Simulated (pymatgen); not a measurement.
# VFeSbO₆: powder lines when the lattice is scaled

VFeSbO₆, tetragonal, space group P4₂nm (No. 102), with a = 4.638 Å and c = 9.264 Å (computed by DFT). Kinematic patterns for Cu Kα₁ radiation (1.5406 Å), computed for this cell and for copies with all axes scaled by −2.0 % and +2.0 %.

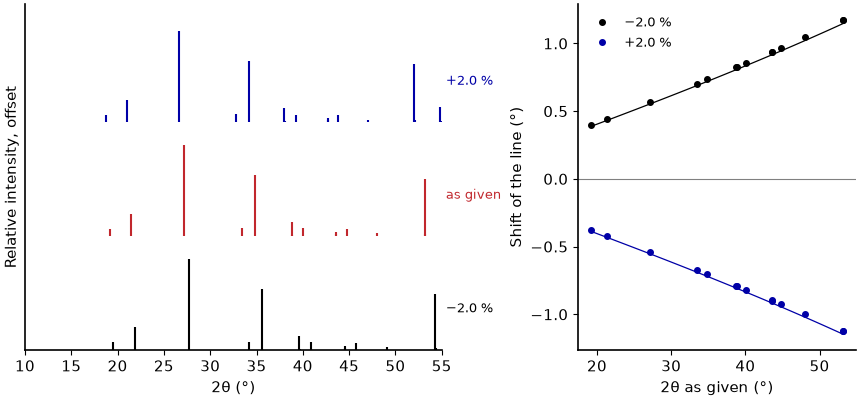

When every axis shrinks by 2.0 %, (002) at 19.14° moves by 0.40° and (105) at 53.19° by 1.17°. Differentiating Bragg's law gives Δ(2θ) = −2 tan θ · Δd/d (the curves on the right), so the same strain shifts lines at high angles most. That's why lattice constants are best taken from them. Whether VFeSbO₆ takes this structure at room conditions isn't tested here.

What the underlying runs cost (pymatgen, X-ray powder pattern, VFeSbO6): 3 runs, 1.2 s each, on 1 thread of Arm Neoverse V2, shared host.
